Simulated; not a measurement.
# WHO (doublet): one geometry, many settings at a displaced geometry (v1)

What do other methods and options give for WHO (doublet) at this geometry, and how long do they take?

The runs use an electronic-structure code, Gaussian basis; the settings change from run to run.

30 further runs of the same task are left out: 3 for a known fault of the program, 13 that didn't finish, 14 set aside as unsound or not needed.

## Step 1: The system

The geometry is a PBE0/def2-TZVP stationary point (not a proven minimum) with its atoms shifted at random (size 0.040 Å). No spin-orbit coupling is included. Elements past krypton take def2 core potentials.

3 atoms, charge 0, spin multiplicity 2.

Atoms are counted from 1 here; the program's logs count them from 0.

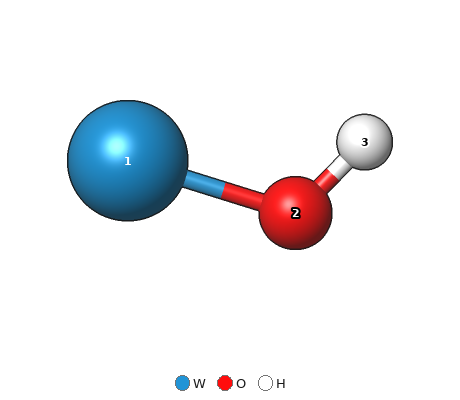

The structure; tungsten blue, oxygen red, hydrogen white; atoms are numbered from 1 in the order of the file.

## Step 2: CISD/def2-SVP

The input, in.yaml:

```yaml
crystal:
  periodic: [false, false, false]
  atoms:
    - {symbol: W, position_ang: [-0.000170, 0.006771, 0.159097]}
    - {symbol: O, position_ang: [-0.001003, -0.126069, -1.687904]}
    - {symbol: H, position_ang: [0.046961, 0.766242, -2.225199]}
basis:
  gaussian: {orbitals: def2-SVP}
magnetization: {spin_polarized: false, initial_magnetization: 1}
correlation: {active_space: {ras: {orbitals: [6, 1, 39], electrons: 13, max_holes: 2, max_particles: 2}, fixed_orbitals: true}}
accuracy: high
output: {forces: true}
```

Launch:

```bash
dft run in.yaml --threads 1 --pin off --events-out ev --progress --plain --max-ram 2393MiB
```

What it wrote:

```text
Functional definition: HF
  name "HF"
  cite "Fock, Z. Phys. 61, 126 (1930) doi:10.1007/BF01340294"
  parent pbe
  exchange = exact_x
  correlation = 0
1050 factors; integrals over basis functions are off by at most 3.0e-9 eV
mean field evaluation 1: about -3851.2609 eV, gradient 3.2e1 eV
mean field evaluation 2: about -3851.3244 eV, gradient 3.2e1 eV
mean field evaluation 4: about -3853.6772 eV, gradient 3.1e0 eV
mean field evaluation 8: about -3853.7489 eV, gradient 4.2e-1 eV
mean field evaluation 16: about -3854.0675 eV, gradient 2.6e-1 eV
mean field evaluation 32: about -3854.2251 eV, gradient 2.5e0 eV
mean field evaluation 64: about -3854.0688 eV, gradient 1.6e-8 eV
mean field evaluation 96: about -3854.0031 eV, gradient 4.9e-3 eV
mean field evaluation 128: about -3854.0688 eV, gradient 2.9e-8 eV
mean field evaluation 160: about -3854.2374 eV, gradient 6.8e-2 eV
mean field evaluation 192: about -3854.2434 eV, gradient 1.2e-1 eV
mean field evaluation 224: about -3854.0035 eV, gradient 4.7e0 eV
mean field evaluation 256: about -3854.2419 eV, gradient 3.4e-2 eV
mean field evaluation 288: about -3854.2414 eV, gradient 1.6e-1 eV
mean field evaluation 320: about -3854.0688 eV, gradient 4.5e-7 eV
mean field evaluation 352: about -3854.1725 eV, gradient 1.5e-1 eV
mean field evaluation 384: about -3854.2342 eV, gradient 1.6e0 eV
mean field evaluation 416: about -3851.7540 eV, gradient 3.0e0 eV
mean field evaluation 448: about -3853.7493 eV, gradient 4.1e-1 eV
mean field evaluation 480: about -3853.7345 eV, gradient 4.5e-4 eV
mean field evaluation 512: about -3854.2426 eV, gradient 3.6e-1 eV
mean field evaluation 544: about -3854.0637 eV, gradient 1.2e0 eV
mean field -3854.24341245 eV, -141.6408329077 hartree, gradient 2.2e-8 eV, S^2 0.750000; 27 other end points of the search recorded, 0 dependent functions left out
reference -3854.24341245 eV, -141.6408329077 hartree; 12, 11 occupied and 39, 40 virtual orbitals, 1050 factors
state -3862.16260064 eV, -141.9318577055 hartree
the calculation of the forces begins
Total energy: -3862.16260064 eV, -141.9318577055 hartree
Atom 0 at    -0.000170     0.006771     0.159097 Å, force    -0.000226    -0.028585    -0.383135 eV/Å
Atom 1 at    -0.001003    -0.126069    -1.687904 Å, force     0.143227     2.689076    -1.216719 eV/Å
Atom 2 at     0.046961     0.766242    -2.225199 Å, force    -0.143001    -2.660491     1.599854 eV/Å
Dipole moment:     0.014058     0.276761     0.083319 e Å
```

It took 24 s on 1 thread of Arm Neoverse V1, shared host; peak memory 0.26 GiB.

From the report: 72,218 determinants.

## Step 3: CISD/def2-SVP

Edit in.yaml of step 2 so:

```diff
@@ -9,4 +9,2 @@
 magnetization: {spin_polarized: false, initial_magnetization: 1}
-correlation: {active_space: {ras: {orbitals: [6, 1, 39], electrons: 13, max_holes: 2, max_particles: 2}, fixed_orbitals: true}}
-accuracy: high
-output: {forces: true}
+correlation: {active_space: {ras: {orbitals: [11, 1, 39], electrons: 23, max_holes: 2, max_particles: 2}, fixed_orbitals: true}}
```

The command is unchanged.

What it wrote:

```text
Functional definition: HF
  name "HF"
  cite "Fock, Z. Phys. 61, 126 (1930) doi:10.1007/BF01340294"
  parent pbe
  exchange = exact_x
  correlation = 0
496 factors; integrals over basis functions are off by at most 1.6e-3 eV
mean field evaluation 1: about -3851.3351 eV, gradient 3.1e1 eV
mean field evaluation 2: about -3851.3405 eV, gradient 3.1e1 eV
mean field evaluation 4: about -3853.6838 eV, gradient 3.1e0 eV
mean field evaluation 8: about -3853.7548 eV, gradient 3.6e-1 eV
mean field evaluation 16: about -3854.0687 eV, gradient 1.5e-3 eV
mean field evaluation 32: about -3854.2239 eV, gradient 2.5e0 eV
mean field evaluation 64: about -3854.2106 eV, gradient 1.8e-6 eV
mean field evaluation 96: about -3854.0686 eV, gradient 6.6e-2 eV
mean field evaluation 128: about -3854.2061 eV, gradient 1.2e-1 eV
mean field evaluation 160: about -3853.8735 eV, gradient 5.5e-1 eV
mean field evaluation 192: about -3854.2418 eV, gradient 3.2e-2 eV
mean field evaluation 224: about -3854.2427 eV, gradient 9.5e-2 eV
mean field evaluation 256: about -3854.2106 eV, gradient 8.1e-2 eV
mean field evaluation 288: about -3854.2235 eV, gradient 1.0e0 eV
mean field evaluation 320: about -3854.2106 eV, gradient 1.9e-2 eV
mean field evaluation 352: about -3853.7344 eV, gradient 1.8e-3 eV
mean field evaluation 384: about -3854.2313 eV, gradient 4.2e-1 eV
mean field evaluation 416: about -3854.2433 eV, gradient 2.2e-1 eV
mean field -3854.24331236 eV, -141.6408292294 hartree, gradient 1.6e-8 eV, S^2 0.750000; 27 other end points of the search recorded, 0 dependent functions left out
reference -3854.24331236 eV, -141.6408292294 hartree; 12, 11 occupied and 39, 40 virtual orbitals, 496 factors
state -3865.04067390 eV, -142.0376249472 hartree
Total energy: -3865.04067390 eV, -142.0376249472 hartree
```

Wall time 70 s (1 thread of Arm Neoverse V1, shared host); peak memory 0.29 GiB.

From the report: 242,547 determinants.

## Step 4: CCSD on ROHF/def2-SVP

Edit in.yaml of step 3 so:

```diff
@@ -9,2 +9,2 @@
 magnetization: {spin_polarized: false, initial_magnetization: 1}
-correlation: {active_space: {ras: {orbitals: [11, 1, 39], electrons: 23, max_holes: 2, max_particles: 2}, fixed_orbitals: true}}
+correlation: {method: ccsd, electrons: valence}
```

Same command.

What it wrote:

```text
Functional definition: HF
  name "HF"
  cite "Fock, Z. Phys. 61, 126 (1930) doi:10.1007/BF01340294"
  parent pbe
  exchange = exact_x
  correlation = 0
496 factors; integrals over basis functions are off by at most 1.6e-3 eV
mean field evaluation 1: about -3851.3351 eV, gradient 3.1e1 eV
mean field evaluation 2: about -3851.3405 eV, gradient 3.1e1 eV
mean field evaluation 4: about -3853.6838 eV, gradient 3.1e0 eV
mean field evaluation 8: about -3853.7548 eV, gradient 3.6e-1 eV
mean field evaluation 16: about -3854.0687 eV, gradient 1.5e-3 eV
mean field evaluation 32: about -3854.2239 eV, gradient 2.5e0 eV
mean field evaluation 64: about -3853.7545 eV, gradient 3.6e-1 eV
mean field evaluation 96: about -3853.7344 eV, gradient 2.3e-5 eV
mean field evaluation 128: about -3854.0682 eV, gradient 6.6e-2 eV
mean field evaluation 160: about -3854.2103 eV, gradient 2.1e-1 eV
mean field evaluation 192: about -3853.7334 eV, gradient 6.6e0 eV
mean field evaluation 224: about -3854.2122 eV, gradient 7.6e-1 eV
mean field evaluation 256: about -3854.2233 eV, gradient 3.0e-1 eV
mean field evaluation 288: about -3854.0234 eV, gradient 1.5e0 eV
mean field evaluation 320: about -3854.2315 eV, gradient 7.2e-2 eV
mean field evaluation 352: about -3853.6978 eV, gradient 3.5e0 eV
mean field evaluation 384: about -3854.1621 eV, gradient 4.0e-1 eV
mean field evaluation 416: about -3854.2405 eV, gradient 1.3e0 eV
mean field evaluation 448: about -3854.2106 eV, gradient 1.0e-4 eV
mean field evaluation 480: about -3853.5481 eV, gradient 3.1e0 eV
mean field evaluation 512: about -3853.6038 eV, gradient 1.4e0 eV
mean field evaluation 544: about -3854.0440 eV, gradient 6.9e-1 eV
mean field evaluation 576: about -3853.2623 eV, gradient 8.6e0 eV
mean field evaluation 608: about -3854.1745 eV, gradient 2.3e-3 eV
mean field evaluation 640: about -3852.9512 eV, gradient 1.6e-1 eV
mean field evaluation 672: about -3851.8724 eV, gradient 2.2e1 eV
mean field evaluation 704: about -3851.8394 eV, gradient 2.0e0 eV
mean field evaluation 736: about -3851.2475 eV, gradient 3.4e1 eV
mean field evaluation 768: about -3853.6044 eV, gradient 5.0e-2 eV
mean field evaluation 800: about -3854.1705 eV, gradient 7.9e-1 eV
mean field evaluation 832: about -3854.1740 eV, gradient 1.0e-3 eV
mean field evaluation 864: about -3853.8072 eV, gradient 6.3e-4 eV
mean field evaluation 896: about -3852.9217 eV, gradient 1.4e-1 eV
mean field evaluation 928: about -3853.8225 eV, gradient 1.1e-3 eV
mean field evaluation 960: about -3852.1959 eV, gradient 1.8e-3 eV
mean field evaluation 992: about -3851.8784 eV, gradient 1.4e-3 eV
mean field evaluation 1024: about -3852.9595 eV, gradient 5.5e-1 eV
mean field evaluation 1056: about -3852.9511 eV, gradient 5.6e-2 eV
mean field evaluation 1088: about -3852.6554 eV, gradient 8.9e-2 eV
mean field evaluation 1120: about -3851.5652 eV, gradient 5.6e0 eV
mean field evaluation 1152: about -3851.6971 eV, gradient 1.9e0 eV
mean field evaluation 1184: about -3849.7254 eV, gradient 2.1e1 eV
mean field evaluation 1216: about -3851.0077 eV, gradient 9.7e-1 eV
mean field evaluation 1248: about -3850.8757 eV, gradient 2.6e0 eV
mean field evaluation 1280: about -3850.4120 eV, gradient 6.5e-1 eV
mean field evaluation 1312: about -3853.5100 eV, gradient 4.0e0 eV
mean field evaluation 1344: about -3854.1960 eV, gradient 1.9e-1 eV
mean field evaluation 1376: about -3854.2431 eV, gradient 1.0e-1 eV
mean field evaluation 1408: about -3852.8815 eV, gradient 6.5e-1 eV
mean field evaluation 1440: about -3853.8225 eV, gradient 6.5e-3 eV
mean field evaluation 1472: about -3853.8095 eV, gradient 1.5e-1 eV
mean field evaluation 1504: about -3852.8377 eV, gradient 4.0e0 eV
mean field evaluation 1536: about -3852.7232 eV, gradient 1.6e0 eV
mean field evaluation 1568: about -3853.7321 eV, gradient 8.7e-2 eV
mean field evaluation 1600: about -3853.8072 eV, gradient 7.7e-4 eV
mean field evaluation 1632: about -3854.1776 eV, gradient 2.9e-1 eV
mean field evaluation 1664: about -3853.8090 eV, gradient 7.8e-2 eV
mean field evaluation 1696: about -3852.9555 eV, gradient 1.7e-3 eV
mean field evaluation 1728: about -3852.9505 eV, gradient 6.4e-2 eV
mean field evaluation 1760: about -3852.9504 eV, gradient 9.9e-4 eV
mean field evaluation 1792: about -3851.9028 eV, gradient 5.9e-3 eV
mean field evaluation 1824: about -3853.8225 eV, gradient 1.2e-2 eV
mean field evaluation 1856: about -3853.3543 eV, gradient 1.0e1 eV
mean field evaluation 1888: about -3849.0463 eV, gradient 1.4e1 eV
mean field evaluation 1920: about -3853.7658 eV, gradient 1.1e0 eV
mean field evaluation 1952: about -3852.9664 eV, gradient 3.2e-1 eV
mean field evaluation 1984: about -3853.5988 eV, gradient 9.1e-3 eV
mean field evaluation 2016: about -3853.6041 eV, gradient 1.5e-4 eV
mean field evaluation 2048: about -3851.6633 eV, gradient 5.5e0 eV
mean field evaluation 2080: about -3850.5322 eV, gradient 7.0e0 eV
mean field evaluation 2112: about -3853.9495 eV, gradient 2.2e0 eV
mean field evaluation 2144: about -3853.8224 eV, gradient 1.3e-1 eV
mean field evaluation 2176: about -3854.2099 eV, gradient 5.2e-2 eV
mean field evaluation 2208: about -3854.1740 eV, gradient 5.4e-2 eV
mean field evaluation 2240: about -3852.9133 eV, gradient 1.2e1 eV
mean field evaluation 2272: about -3853.4499 eV, gradient 1.6e0 eV
mean field evaluation 2304: about -3852.5613 eV, gradient 2.8e0 eV
mean field evaluation 2336: about -3852.0902 eV, gradient 7.9e0 eV
mean field evaluation 2368: about -3852.1931 eV, gradient 2.7e0 eV
mean field evaluation 2400: about -3854.2106 eV, gradient 6.5e-3 eV
mean field evaluation 2432: about -3853.8135 eV, gradient 4.0e-1 eV
mean field evaluation 2464: about -3853.7315 eV, gradient 7.4e-2 eV
mean field evaluation 2496: about -3854.1530 eV, gradient 9.1e-1 eV
mean field evaluation 2528: about -3852.9172 eV, gradient 1.8e-1 eV
mean field evaluation 2560: about -3852.8937 eV, gradient 4.0e-3 eV
mean field evaluation 2592: about -3851.9303 eV, gradient 1.4e0 eV
mean field evaluation 2624: about -3851.6935 eV, gradient 5.6e0 eV
mean field evaluation 2656: about -3850.5912 eV, gradient 1.1e1 eV
mean field evaluation 2688: about -3854.2106 eV, gradient 4.9e-3 eV
mean field evaluation 2720: about -3854.0687 eV, gradient 1.2e-3 eV
mean field evaluation 2752: about -3853.8071 eV, gradient 1.3e0 eV
mean field evaluation 2784: about -3853.8098 eV, gradient 7.8e-1 eV
mean field evaluation 2816: about -3852.9504 eV, gradient 3.4e-2 eV
mean field evaluation 2848: about -3852.6519 eV, gradient 2.5e-4 eV
mean field evaluation 2880: about -3852.3124 eV, gradient 8.6e-1 eV
mean field evaluation 2912: about -3851.9715 eV, gradient 9.9e-3 eV
mean field evaluation 2944: about -3854.0030 eV, gradient 2.2e-6 eV
mean field evaluation 2976: about -3851.9028 eV, gradient 3.0e-4 eV
mean field -3854.24331236 eV, -141.6408292294 hartree, gradient 1.6e-8 eV, S^2 0.750000; 44 other end points of the search recorded, 0 dependent functions left out
mean field evaluation 3008: about -3855.0871 eV, gradient 1.3e-1 eV
mean field evaluation 3040: about -3852.2110 eV, gradient 2.0e1 eV
mean field evaluation 3072: about -3855.0920 eV, gradient 5.9e-3 eV
mean field evaluation 3104: about -3854.0681 eV, gradient 3.3e-1 eV
mean field evaluation 3136: about -3854.0660 eV, gradient 8.3e-3 eV
mean field evaluation 3168: about -3855.2025 eV, gradient 1.5e-1 eV
mean field evaluation 3200: about -3855.0659 eV, gradient 8.7e-1 eV
mean field evaluation 3232: about -3855.0328 eV, gradient 8.2e-1 eV
mean field evaluation 3264: about -3855.2234 eV, gradient 7.7e-2 eV
mean field evaluation 3296: about -3854.7612 eV, gradient 2.3e0 eV
mean field evaluation 3328: about -3854.4228 eV, gradient 1.5e0 eV
mean field evaluation 3360: about -3855.2219 eV, gradient 3.3e-1 eV
mean field evaluation 3392: about -3854.0660 eV, gradient 3.0e-6 eV
mean field evaluation 3424: about -3854.0687 eV, gradient 7.7e-5 eV
mean field evaluation 3456: about -3853.7323 eV, gradient 2.1e-6 eV
mean field evaluation 3488: about -3854.0446 eV, gradient 8.9e-2 eV
determinant -3854.24331236 eV, -141.6408292294 hartree, with singles and doubles -3866.35390338 eV, -142.0858852404 hartree
determinant -3854.21064173 eV, -141.6396286056 hartree, with singles and doubles -3866.34166639 eV, -142.0854355392 hartree
determinant -3854.17451499 eV, -141.6383009726 hartree, with singles and doubles -3866.29754990 eV, -142.0838142881 hartree
determinant -3854.17403152 eV, -141.6382832053 hartree, with singles and doubles -3866.30930467 eV, -142.0842462679 hartree
determinant -3854.06868653 eV, -141.6344118483 hartree, with singles and doubles -3866.20766964 eV, -142.0805112494 hartree
determinant -3854.00296316 eV, -141.6319965592 hartree, with singles and doubles -3866.11309870 eV, -142.0770358318 hartree
determinant -3853.82247423 eV, -141.6253637133 hartree, with singles and doubles -3865.86945184 eV, -142.0680819748 hartree
determinant -3853.80718724 eV, -141.6248019269 hartree, with singles and doubles -3865.84078906 eV, -142.0670286369 hartree
determinant -3853.73441231 eV, -141.6221274974 hartree, with singles and doubles -3866.11037882 eV, -142.0769358778 hartree
determinant -3853.73234573 eV, -141.6220515520 hartree, with singles and doubles -3866.10528748 eV, -142.0767487745 hartree
determinant -3853.60410347 eV, -141.6173387359 hartree, with singles and doubles -3865.89179052 eV, -142.0689029061 hartree
determinant -3853.59878593 eV, -141.6171433200 hartree, with singles and doubles -3865.86951918 eV, -142.0680844494 hartree
determinant -3852.95552635 eV, -141.5935039663 hartree, with singles and doubles -3864.90697066 eV, -142.0327114437 hartree
determinant -3852.95042136 eV, -141.5933163613 hartree, with singles and doubles -3864.90066044 eV, -142.0324795476 hartree
determinant -3852.93390339 eV, -141.5927093374 hartree, with singles and doubles -3864.75973975 eV, -142.0273008074 hartree
determinant -3852.91835782 eV, -141.5921380481 hartree, with singles and doubles -3865.04635640 eV, -142.0378337752 hartree
determinant -3852.89371091 eV, -141.5912322906 hartree, with singles and doubles -3864.99961795 eV, -142.0361161689 hartree
determinant -3852.81365540 eV, -141.5882903051 hartree, with singles and doubles -3864.62617957 eV, -142.0223925616 hartree
determinant -3852.65186388 eV, -141.5823445762 hartree, with singles and doubles -3864.62805511 eV, -142.0224614861 hartree
determinant -3852.19588148 eV, -141.5655875324 hartree, with singles and doubles -3864.60326691 eV, -142.0215505368 hartree
determinant -3851.97151546 eV, -141.5573422331 hartree, with singles and doubles -3863.86924412 eV, -141.9945756969 hartree
determinant -3851.90277822 eV, -141.5548161860 hartree, with singles and doubles -3864.24346068 eV, -142.0083279017 hartree
determinant -3851.87837787 eV, -141.5539194899 hartree, with singles and doubles -3864.23728441 eV, -142.0081009280 hartree
determinant -3850.91182102 eV, -141.5183991809 hartree, with singles and doubles -3863.14612272 eV, -141.9680014756 hartree
determinant -3854.24331236 eV, -141.6408292294 hartree, with singles and doubles -3866.36464433 eV, -142.0862799629 hartree
determinant -3854.21064173 eV, -141.6396286056 hartree, with singles and doubles -3866.35168660 eV, -142.0858037751 hartree
determinant -3854.17451499 eV, -141.6383009726 hartree, with singles and doubles -3866.33068260 eV, -142.0850318924 hartree
determinant -3854.17403152 eV, -141.6382832053 hartree, with singles and doubles -3866.34399264 eV, -142.0855210274 hartree
determinant -3854.06868653 eV, -141.6344118483 hartree, with singles and doubles -3866.24652006 eV, -142.0819389763 hartree
determinant -3854.00296316 eV, -141.6319965592 hartree, with singles and doubles -3866.15005508 eV, -142.0783939537 hartree
determinant -3853.82247423 eV, -141.6253637133 hartree, with singles and doubles -3865.89036278 eV, -142.0688504377 hartree
determinant -3853.80718724 eV, -141.6248019269 hartree, with singles and doubles -3865.85536438 eV, -142.0675642699 hartree
determinant -3853.73441231 eV, -141.6221274974 hartree, with singles and doubles -3866.12318428 eV, -142.0774064700 hartree
determinant -3853.73234573 eV, -141.6220515520 hartree, with singles and doubles -3866.12540974 eV, -142.0774882539 hartree
determinant -3853.60410347 eV, -141.6173387359 hartree, with singles and doubles -3865.91267788 eV, -142.0696705023 hartree
determinant -3853.59878593 eV, -141.6171433200 hartree, with singles and doubles -3865.89457934 eV, -142.0690053933 hartree
determinant -3853.73234566 eV, -141.6220515492 hartree, with singles and doubles -3866.10527941 eV, -142.0767484782 hartree
determinant -3853.73234566 eV, -141.6220515492 hartree, with singles and doubles -3866.12542163 eV, -142.0774886910 hartree
unrestricted determinant -3855.22347225 eV, -141.6768494408 hartree, S^2 2.3000
1 core orbitals not correlated: weight in the atoms' cores, before any rotation towards them, 1.000 or more for the frozen orbitals, at most 0.000 for the correlated occupied ones
reference -3854.24331236 eV, -141.6408292294 hartree; 11, 10 occupied and 39, 40 virtual orbitals, 496 factors
second order -11.90771049 eV of doubles, -0.04436101 eV of singles
cycle   1  -12.12132708 eV  change    4.9e-6 eV  update   8.7e-6
Total energy: -3866.36463944 eV, -142.0862797833 hartree
```

It took 6 min on 1 thread of Arm Neoverse V1, shared host; peak memory 0.25 GiB.

From the report: correlation -12.1213 eV; T1 0.031; largest double amplitude 0.08.

## Step 5: The runs in one table

```
                level         correlated  functions  energy (eV)   time
        CISD/def2-SVP  outside noble gas         51   -3862.1626   24 s
        CISD/def2-SVP                all         51   -3865.0407   70 s
CCSD on ROHF/def2-SVP            valence         51   -3866.3646  6 min
```

## Step 6: What came out

| quantity | value |
| --- | --- |
| runs | 3 |
| quickest | CISD/def2-SVP, 24 s |
| slowest | CCSD on ROHF/def2-SVP, 6 min |

Total energies in different bases, with other cores or another treatment of relativity can't be set against each other. CCSD on ROHF/def2-SVP took 15 times as long as CISD/def2-SVP; the jobs differ in more than the method.
